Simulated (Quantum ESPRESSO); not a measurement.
**Angle-resolved view of the (001) face of In (6-atom slab)**

How far below the vacuum do the levels of the (001) face of In (6-atom slab) lie, and where along the normal do they sit? Spin–orbit coupling is left out of the bands unless a step names it.

Calculated with Quantum ESPRESSO 7.5; DFT, PBEsol, plane waves, ultrasoft GBRV pseudopotentials, scalar-relativistic.

**1. The structure**

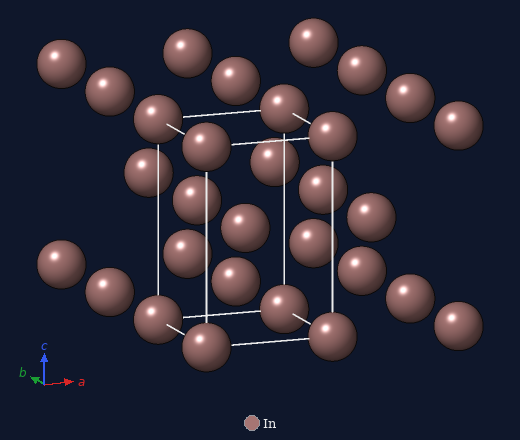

The starting structure, seen slightly off an axis (indium brown). 2×3×1 cells are drawn. This picture shows the conventional cell, with its axes. Some periodic images of atoms are drawn too.

**2. The crystal that the slab is cut from**

The crystal itself, as given and without relaxation, is the reference for what the surface changes.

scf.in

```
&control
  calculation = 'scf'
  prefix = 'pes'
  outdir = './tmp'
  pseudo_dir = './pp'
  tprnfor = .true.
  tstress = .true.
/
&system
  ibrav = 0
  nat = 1
  ntyp = 1
  ecutwfc = 40.0
  ecutrho = 200.0
  occupations = 'smearing'
  nbnd = 11
  smearing = 'fd'
  degauss = 0.00367
/
&electrons
  conv_thr = 6e-09
  mixing_beta = 0.5
  electron_maxstep = 120
/
ATOMIC_SPECIES
In 114.8180 in_pbesol_v1.4.uspp.F.UPF
CELL_PARAMETERS angstrom
 -1.625470000 1.625470000 2.473700000
 1.625470000 -1.625470000 2.473700000
 1.625470000 1.625470000 -2.473700000
ATOMIC_POSITIONS crystal
In 0.000000000 0.000000000 0.000000000
K_POINTS automatic
10 10 10 0 0 0
```

Started as:

```bash
$ OMP_NUM_THREADS=1 mpirun -n 4 pw.x -nk 4 -in scf.in > scf.out
```

What it wrote:

```text
Program PWSCF v.7.5 starts

     This program is part of the open-source Quantum ESPRESSO suite
     for quantum simulation of materials; please cite
         "P. Giannozzi et al., J. Phys.:Condens. Matter 21 395502 (2009);
         "P. Giannozzi et al., J. Phys.:Condens. Matter 29 465901 (2017);
         "P. Giannozzi et al., J. Chem. Phys. 152 154105 (2020);
          URL
     in publications or presentations arising from this work. More details at

     Parallel version (MPI & OpenMP), running on       4 processor cores
     Number of MPI processes:                 4
     Threads/MPI process:                     1

     MPI processes distributed on     1 nodes
     12596 MiB available memory on the printing compute node when the environment starts

     Current dimensions of program PWSCF are:
     Max number of different atomic species (ntypx) = 10
     Max number of k-points (npk) =  40000
     Max angular momentum in pseudopotentials (lmaxx) =  4
     Message from routine setup:
     using ibrav=0 with symmetry is DISCOURAGED, use correct ibrav instead

     K-points division:     npool     =       4
     Subspace diagonalization in iterative solution of the eigenvalue problem:
     a serial algorithm will be used

     G-vector sticks info
     --------------------
     sticks:   dense  smooth     PW     G-vecs:    dense   smooth      PW
     Sum         651     511    197                 8449     6059    1475

     Using Slab Decomposition

     bravais-lattice index     =            0
     lattice parameter (alat)  =       6.3814  a.u.
     unit-cell volume          =     176.4256 (a.u.)^3
     number of atoms/cell      =            1
     number of atomic types    =            1
     number of electrons       =        13.00
     number of Kohn-Sham states=           11
     kinetic-energy cutoff     =      40.0000  Ry
     charge density cutoff     =     200.0000  Ry
     scf convergence threshold =      6.0E-09
     mixing beta               =       0.5000
     number of iterations used =            8  plain     mixing
     Exchange-correlation= SLA  PW   PSX  PSC
                           (   1   4  10   8   0   0   0)

     celldm(1)=   6.381428  celldm(2)=   0.000000  celldm(3)=   0.000000
     celldm(4)=   0.000000  celldm(5)=   0.000000  celldm(6)=   0.000000

     crystal axes: (cart. coord. in units of alat)
               a(1) = (  -0.481349   0.481349   0.732534 )
               a(2) = (   0.481349  -0.481349   0.732534 )
               a(3) = (   0.481349   0.481349  -0.732534 )

     reciprocal axes: (cart. coord. in units 2 pi/alat)
               b(1) = (  0.000000  1.038748  0.682562 )
               b(2) = (  1.038748  0.000000  0.682562 )
               b(3) = (  1.038748  1.038748  0.000000 )

     PseudoPot. # 1 for In read from file:
     ./pp/in_pbesol_v1.4.uspp.F.UPF
     Pseudo is Ultrasoft + core correction, Zval = 13.0
     Generated by new atomic code, or converted to UPF format
     Using radial grid of  889 points,  6 beta functions with:
                l(1) =   0
                l(2) =   0
                l(3) =   1
                l(4) =   1
                l(5) =   2
                l(6) =   2
     Q(r) pseudized with  6 coefficients,  rinner =    1.400   1.400   1.400
                                                       1.400   1.400

     atomic species   valence    mass     pseudopotential
     In               13.00   114.81800     In( 1.00)

     16 Sym. Ops., with inversion, found

   Cartesian axes

     site n.     atom                  positions (alat units)
         1        In     tau(   1) = (   0.0000000   0.0000000   0.0000000  )

     number of k points=   102  Fermi-Dirac smearing, width (Ry)=  0.0037

     Number of k-points >= 100: set verbosity='high' to print them.

     Dense  grid:     8449 G-vectors     FFT dimensions: (  30,  30,  30)

     Smooth grid:     6059 G-vectors     FFT dimensions: (  25,  25,  25)

     Estimated max dynamical RAM per process >      16.63 MB

     Estimated total dynamical RAM >      60.35 MB

     Initial potential from superposition of free atoms

     starting charge      11.5000, renormalised to      13.0000
     Starting wfcs are    9 randomized atomic wfcs +    2 random wfcs

     total cpu time spent up to now is        0.4 secs

     per-process dynamical memory:    15.0 Mb

     Self-consistent Calculation

     iteration #  1     ecut=    40.00 Ry     beta= 0.50
     Davidson diagonalization with overlap
     ethr =  1.00E-02,  avg # of iterations =  5.3

     total cpu time spent up to now is        0.6 secs

     total energy              =    -131.73164447 Ry
     estimated scf accuracy    <       4.31306070 Ry

     iteration #  2     ecut=    40.00 Ry     beta= 0.50
     Davidson diagonalization with overlap
     ethr =  1.00E-02,  avg # of iterations =  2.0

     total cpu time spent up to now is        0.8 secs

     total energy              =    -133.15330949 Ry
     estimated scf accuracy    <       0.23170915 Ry

     iteration #  3     ecut=    40.00 Ry     beta= 0.50
     Davidson diagonalization with overlap
     ethr =  1.78E-03,  avg # of iterations =  2.0

     total cpu time spent up to now is        0.9 secs

     total energy              =    -133.18189632 Ry
     estimated scf accuracy    <       0.00912512 Ry

     iteration #  4     ecut=    40.00 Ry     beta= 0.50
     Davidson diagonalization with overlap
     ethr =  7.02E-05,  avg # of iterations =  2.7

     total cpu time spent up to now is        1.0 secs

     total energy              =    -133.18405277 Ry
     estimated scf accuracy    <       0.00132971 Ry

     iteration #  5     ecut=    40.00 Ry     beta= 0.50
     Davidson diagonalization with overlap
     ethr =  1.02E-05,  avg # of iterations =  4.4

     total cpu time spent up to now is        1.2 secs

     total energy              =    -133.18439948 Ry
     estimated scf accuracy    <       0.00000346 Ry

     iteration #  6     ecut=    40.00 Ry     beta= 0.50
     Davidson diagonalization with overlap
     c_bands:  1 eigenvalues not converged
     ethr =  2.66E-08,  avg # of iterations =  4.1

     total cpu time spent up to now is        1.3 secs

     total energy              =    -133.18440286 Ry
     estimated scf accuracy    <       0.00000074 Ry

     iteration #  7     ecut=    40.00 Ry     beta= 0.50
     Davidson diagonalization with overlap
     ethr =  5.70E-09,  avg # of iterations =  2.0

     total cpu time spent up to now is        1.4 secs

     total energy              =    -133.18440307 Ry
     estimated scf accuracy    <       0.00000008 Ry

     iteration #  8     ecut=    40.00 Ry     beta= 0.50
     Davidson diagonalization with overlap
     ethr =  6.19E-10,  avg # of iterations =  2.0

     total cpu time spent up to now is        1.6 secs

     End of self-consistent calculation

     Number of k-points >= 100: set verbosity='high' to print the bands.

     the Fermi energy is    10.0553 ev

!    total energy              =    -133.18440309 Ry
     estimated scf accuracy    <          3.2E-09 Ry
     smearing contrib. (-TS)   =      -0.00024646 Ry
     internal energy E=F+TS    =    -133.18415663 Ry

     The total energy is F=E-TS. E is the sum of the following terms:
     one-electron contribution =     -39.38554825 Ry
     hartree contribution      =      30.59352403 Ry
     xc contribution           =     -37.37215208 Ry
     ewald contribution        =     -87.01998034 Ry

     convergence has been achieved in   8 iterations

     Forces acting on atoms (cartesian axes, Ry/au):

     atom    1 type  1   force =     0.00000000    0.00000000    0.00000000

     Total force =     0.000000     Total SCF correction =     0.000000

     Computing stress (Cartesian axis) and pressure

          total   stress  (Ry/bohr**3)                   (kbar)     P=      -21.37
  -0.00008357  -0.00000000  -0.00000000          -12.29       -0.00       -0.00
  -0.00000000  -0.00008357  -0.00000000           -0.00      -12.29       -0.00
   0.00000000   0.00000000  -0.00026867            0.00        0.00      -39.52

     XML data file, charge density, pseudopotentials, collected wavefunctions

     Called by init_run:

     Called by electrons:

     Called by c_bands:

     Called by *egterg:

     Called by h_psi:
                                        0.00s GPU  (     872 calls)

     General routines

     Parallel routines

=------------------------------------------------------------------------------=
   JOB DONE.
=------------------------------------------------------------------------------=
```

Wall time 2.3 s (4 MPI ranks of AMD EPYC 9R45, shared host).

Numbers from this step:

| Item | Value |
| --- | --- |
| free energy | -1812.0661 eV |
| Fermi energy | 10.06 eV |
| pressure | -2.137 GPa |

The run ends at a pressure of -2.14 GPa.

(Part 1 of 5 ends here.)

[Logs are printed without paths, hosts, clocks, repeated set-up lines and the standing remarks that a program may print on its own settings, such as how far it seeks lower states.]

[Hosts, paths, dates, database ids (printed as entryN), source tags and the programs' standing remarks are cut or masked in the printed files.]

[Maps of the electrostatic potential energy from the unnamed code leave out the sawtooth potential of an applied field or a dipole correction, so their vacuum need not be flat; work functions include it.]
